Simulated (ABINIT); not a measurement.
## One-shot and iterated GW across 6 crystals

Aim: the change of gap from eigenvalue and quasiparticle self-consistency over a set of crystals.

Gaps and energies not marked as measured are computed: ABINIT 10.8.3, plane waves, norm-conserving files.

### Step 1. Method

Loops that did not settle are left out of this table. Each loop was run until the gap settled to 0.01 to 0.02 eV. evGW0 updates the levels in G alone, evGW those in G and W, QSGW levels and orbitals. Where a scheme ran at other bands or cutoff, its change from its own G0W0 step is added to the G0W0 column.

One of the inputs, for TiO2 (Rutile):

```
acell 3*1.0 Angstrom
rprim 
  4.592200000000 0.000000000000 0.000000000000
  0.000000000000 4.592200000000 0.000000000000
  0.000000000000 0.000000000000 2.957400000000
ntypat 2
znucl 22 8
natom 6
typat 1 1 2 2 2 2
xred 
  0.000000000000 0.000000000000 0.000000000000
  0.500000000000 0.500000000000 0.500000000000
  0.304960000000 0.304960000000 0.000000000000
  0.195040000000 0.804960000000 0.500000000000
  0.695040000000 0.695040000000 0.000000000000
  0.804960000000 0.195040000000 0.500000000000
pp_dirpath "pseudos"
pseudos "Ti.upf, O.upf"
ecut 38
ngkpt 2 2 4
nshiftk 1
shiftk 0 0 0
kptopt 1
chksymbreak 0
istwfk *1
occopt 1
irdwfk 1
optdriver 4
nband 109
gwcalctyp 0
ecutsigx 38
symsigma 1
nkptgw 6
kptgw 
  0.0000000000 0.0000000000 0.0000000000
  0.5000000000 0.0000000000 0.0000000000
  0.5000000000 0.5000000000 0.0000000000
  0.0000000000 0.0000000000 0.5000000000
  0.5000000000 0.0000000000 0.5000000000
  0.5000000000 0.5000000000 0.5000000000
bdgw 
  22 26
  23 26
  23 26
  23 26
  23 26
  23 26
ecuteps 3.9
irdscr 1
ppmodel 1
indata_prefix "in"
outdata_prefix "out"
tmpdata_prefix "tmp"
```

### Step 2. The crystals

```tsv
crystal	space group	atoms	Å³/atom	start	mesh	bands	screening cutoff (eV)
TiO2 (Rutile)	P4_2/mnm	6	10.4	LDA	2×2×4	109	106.1
Cs2KYF6 (Fm-3m)	Fm-3m	10	21.1	PBEsol	2×2×2	235	130.6
BaTiO3 (Pm-3m)	Pm-3m	5	12.9	LDA	4×4×4	140	130.6
NaHO (P4/nmm)	P4/nmm	6	10.4	LDA	2×2×4	57	106.1
Cs2Se (R-3m)	R-3m	3	50.3	LDA	2×2×2	120	106.1
YOF (P4/nmm)	P4/nmm	6	13.3	LDA	4×4×2	98	130.6
```

### Step 3. Gaps on the mesh

In eV.

```tsv
crystal	start	G0W0	evGW0	evGW
TiO2 (Rutile)	1.84	3.29	3.58	4.07
Cs2KYF6 (Fm-3m)	6.59	9.65	10.14	10.97
BaTiO3 (Pm-3m)	1.71	3.29	3.62	4.34
NaHO (P4/nmm)	3.19	6.17	6.64	7.62
Cs2Se (R-3m)	1.54	2.48	2.61	2.93
YOF (P4/nmm)	4.82	6.64	6.88	7.38
```

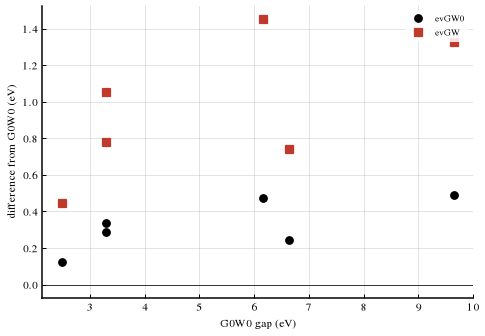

Each treatment against G0W0.

### Step 4. Differences

```tsv
treatment	crystals	mean change from G0W0 (eV)	least	most	mean change (% of the gap)
evGW0	6	+0.33	+0.13	+0.49	+7
evGW	6	+0.97	+0.44	+1.45	+20
```

### Step 5. Outcome

- crystals: 6
- nearest to G0W0: evGW0, +0.33 eV on average
- farthest from G0W0: evGW, +0.97 eV on average

In words: Against G0W0 the mean changes are +0.33 eV (evGW0) and +0.97 eV (evGW). Updating W usually weakens the screening, since the gap it sees is wider. Relative to its gap, BaTiO3 (Pm-3m) responds most to evGW: +1.05 eV on 3.29 eV. Vertex terms are left out. In the updated screening the q = 0 part is built from Kohn-Sham bands under a rigid shift, the other q from the quasiparticle levels. For BaTiO3, Cs2KYF6, Cs2Se and YOF: the many-body steps are scalar-relativistic: spin-orbit coupling is not in them. For BaTiO3: this is the ideal cubic cell; many perovskites, halides above all, are cubic only on average, and local tilts or off-centring can widen the gap.

Wall times in the study that this comes from, which may hold more runs than are used here (ABINIT), on shared hosts:

| run | level | formula | atoms | k-mesh | cutoff | bands | screening cutoff | frequencies | hardware | runs | wall time |
| --- | --- | --- | --- | --- | --- | --- | --- | --- | --- | --- | --- |
| SCF | LDA | YOF | 6 | 6×6×4 | 36 Ha | – | – | – | 4 MPI ranks of Arm Neoverse V2 | 1 | 55 s |
| bands | LDA | YOF | 6 | – | 36 Ha | – | – | – | 4 MPI ranks of Arm Neoverse V2 | 1 | 66 s |
| states at fixed density | LDA | YOF | 6 | 4×4×2 | 36 Ha | 106 | – | – | 4 MPI ranks of Arm Neoverse V2 | 1 | 44 s |
| screening | LDA | YOF | 6 | 4×4×2 | 36 Ha | 98 | 4.8 Ha | plasmon pole | 4 MPI ranks of Arm Neoverse V2 | 1 | 76 s |
| G0W0 self-energy | LDA | YOF | 6 | 4×4×2 | 36 Ha | 98 | 4.8 Ha | plasmon pole | 4 MPI ranks of Arm Neoverse V2 | 1 | 13 s |
| evGW0 self-energy, one cycle | LDA | YOF | 6 | 4×4×2 | 36 Ha | 98 | 4.8 Ha | plasmon pole | 4 MPI ranks of Arm Neoverse V2 | 3 | 5 min each |
| screening, one cycle | LDA | YOF | 6 | 4×4×2 | 36 Ha | 98 | 4.8 Ha | plasmon pole | 4 MPI ranks of Arm Neoverse V2 | 6 | 25 to 55 s each |
| evGW self-energy, one cycle | LDA | YOF | 6 | 4×4×2 | 36 Ha | 98 | 4.8 Ha | plasmon pole | 4 MPI ranks of Arm Neoverse V2 | 3 | 5 to 5.2 min each |
| SCF | LDA | Cs2Se; TiO2 | 3 to 6 | 4×4×4 to 4×4×8 | 38 Ha to 48 Ha | – | – | – | 4 MPI ranks of Arm Neoverse V1 | 2 | 65 s to 2 min each |
| states at fixed density | LDA | Cs2Se; TiO2 | 3 to 6 | 2×2×2 to 2×2×4 | 38 Ha to 48 Ha | 119 to 132 | – | – | 4 MPI ranks of Arm Neoverse V1 | 2 | 46 to 94 s each |
| screening | LDA | Cs2Se; TiO2 | 3 to 6 | 2×2×2 to 2×2×4 | 38 Ha to 48 Ha | 109 to 120 | 3.9 Ha | plasmon pole | 4 MPI ranks of Arm Neoverse V1 | 2 | 41 to 44 s each |
| G0W0 self-energy | LDA | Cs2Se; TiO2 | 3 to 6 | 2×2×2 to 2×2×4 | 38 Ha to 48 Ha | 109 to 120 | 3.9 Ha | plasmon pole | 4 MPI ranks of Arm Neoverse V1 | 2 | 14 to 15 s each |
| evGW0 self-energy, one cycle | LDA | Cs2Se; TiO2 | 3 to 6 | 2×2×2 to 2×2×4 | 38 Ha to 48 Ha | 109 to 120 | 3.9 Ha | plasmon pole | 4 MPI ranks of Arm Neoverse V1 | 6 | 74 to 87 s each |
| screening, one cycle | LDA | Cs2Se; TiO2 | 3 to 6 | 2×2×2 to 2×2×4 | 38 Ha to 48 Ha | 109 to 120 | 3.9 Ha | plasmon pole | 4 MPI ranks of Arm Neoverse V1 | 12 | 16 to 30 s each |
| evGW self-energy, one cycle | LDA | Cs2Se; TiO2 | 3 to 6 | 2×2×2 to 2×2×4 | 38 Ha to 48 Ha | 109 to 120 | 3.9 Ha | plasmon pole | 4 MPI ranks of Arm Neoverse V1 | 6 | 75 to 87 s each |
| SCF | LDA | NaHO | 6 | 6×6×6 | 38 Ha | – | – | – | 4 MPI ranks of Intel Xeon Platinum 8259CL at 2.50GHz (Skylake/Cascade Lake) | 1 | 70 s |
| bands | LDA | NaHO | 6 | – | 38 Ha | – | – | – | 4 MPI ranks of Intel Xeon Platinum 8259CL at 2.50GHz (Skylake/Cascade Lake) | 1 | 44 s |
| states at fixed density | LDA | NaHO | 6 | 2×2×4 | 38 Ha | 61 | – | – | 4 MPI ranks of Intel Xeon Platinum 8259CL at 2.50GHz (Skylake/Cascade Lake) | 1 | 30 s |
| screening | LDA | NaHO | 6 | 2×2×4 | 38 Ha | 57 | 3.9 Ha | plasmon pole | 4 MPI ranks of Intel Xeon Platinum 8259CL at 2.50GHz (Skylake/Cascade Lake) | 1 | 28 s |
| G0W0 self-energy | LDA | NaHO | 6 | 2×2×4 | 38 Ha | 57 | 3.9 Ha | plasmon pole | 4 MPI ranks of Intel Xeon Platinum 8259CL at 2.50GHz (Skylake/Cascade Lake) | 1 | 7 s |
| evGW0 self-energy, one cycle | LDA | NaHO | 6 | 2×2×4 | 38 Ha | 57 | 3.9 Ha | plasmon pole | 4 MPI ranks of Intel Xeon Platinum 8259CL at 2.50GHz (Skylake/Cascade Lake) | 3 | 73 to 80 s each |
| screening, one cycle | LDA | NaHO | 6 | 2×2×4 | 38 Ha | 57 | 3.9 Ha | plasmon pole | 4 MPI ranks of Intel Xeon Platinum 8259CL at 2.50GHz (Skylake/Cascade Lake) | 8 | 8.8 to 21 s each |
| evGW self-energy, one cycle | LDA | NaHO | 6 | 2×2×4 | 38 Ha | 57 | 3.9 Ha | plasmon pole | 4 MPI ranks of Intel Xeon Platinum 8259CL at 2.50GHz (Skylake/Cascade Lake) | 4 | 72 to 73 s each |
| SCF | LDA | BaTiO3 | 5 | 6×6×6 | 38 Ha | – | – | – | 8 MPI ranks of Arm Neoverse V1 | 1 | 24 s |
| bands | LDA | BaTiO3 | 5 | – | 38 Ha | – | – | – | 8 MPI ranks of Arm Neoverse V1 | 1 | 24 s |
| states at fixed density | LDA | BaTiO3 | 5 | 4×4×4 | 38 Ha | 148 | – | – | 8 MPI ranks of Arm Neoverse V1 | 1 | 2.7 min |
| screening | LDA | BaTiO3 | 5 | 4×4×4 | 38 Ha | 140 | 4.8 Ha | plasmon pole | 8 MPI ranks of Arm Neoverse V1 | 1 | 54 s |
| G0W0 self-energy | LDA | BaTiO3 | 5 | 4×4×4 | 38 Ha | 140 | 4.8 Ha | plasmon pole | 8 MPI ranks of Arm Neoverse V1 | 1 | 17 s |
| evGW0 self-energy, one cycle | LDA | BaTiO3 | 5 | 4×4×4 | 38 Ha | 140 | 4.8 Ha | plasmon pole | 8 MPI ranks of Arm Neoverse V1 | 3 | 9.3 to 9.4 min each |
| screening, one cycle | LDA | BaTiO3 | 5 | 4×4×4 | 38 Ha | 140 | 4.8 Ha | plasmon pole | 8 MPI ranks of Arm Neoverse V1 | 8 | 15 to 40 s each |
| evGW self-energy, one cycle | LDA | BaTiO3 | 5 | 4×4×4 | 38 Ha | 140 | 4.8 Ha | plasmon pole | 8 MPI ranks of Arm Neoverse V1 | 4 | 9.3 to 9.4 min each |
| SCF | PBEsol | Cs2KYF6 | 10 | 4×4×4 | 36 Ha | – | – | – | 4 MPI ranks of Arm Neoverse V1 | 1 | 2 min |
| states at fixed density | PBEsol | Cs2KYF6 | 10 | 2×2×2 | 36 Ha | 257 | – | – | 3 MPI ranks of Arm Neoverse V1 | 1 | 5 min |
| screening | PBEsol | Cs2KYF6 | 10 | 2×2×2 | 36 Ha | 235 | 4.8 Ha | plasmon pole | 4 MPI ranks of Arm Neoverse V1 | 1 | 4 min |
| G0W0 self-energy | PBEsol | Cs2KYF6 | 10 | 2×2×2 | 36 Ha | 235 | 4.8 Ha | plasmon pole | 4 MPI ranks of Arm Neoverse V1 | 1 | 36 s |
| evGW0 self-energy, one cycle | PBEsol | Cs2KYF6 | 10 | 2×2×2 | 36 Ha | 235 | 4.8 Ha | plasmon pole | 4 MPI ranks of Arm Neoverse V1 | 3 | 13 min each |
| screening, one cycle | PBEsol | Cs2KYF6 | 10 | 2×2×2 | 36 Ha | 235 | 4.8 Ha | plasmon pole | 4 MPI ranks of Arm Neoverse V1 | 8 | 58 s to 2.4 min each |
| evGW self-energy, one cycle | PBEsol | Cs2KYF6 | 10 | 2×2×2 | 36 Ha | 235 | 4.8 Ha | plasmon pole | 4 MPI ranks of Arm Neoverse V1 | 4 | 13 min each |
| bands | LDA | TiO2 | 6 | – | 38 Ha | – | – | – | 4 MPI ranks of Arm Neoverse V1 | 1 | 53 s |

Each time is that of one step. Some steps read the files of earlier runs, which need not all be listed here.

[Logs are printed without paths, hosts, clocks, repeated set-up lines and the standing remarks that a program may print on its own settings, such as how far it seeks lower states.]

[Left out beforehand: crystals with runaway screening, known faults of the files or negative or very small gaps, and measured values struck by readers.]

[Hosts, paths, dates, database ids (printed as entryN), source tags and the programs' standing remarks are cut or masked in the printed files.]
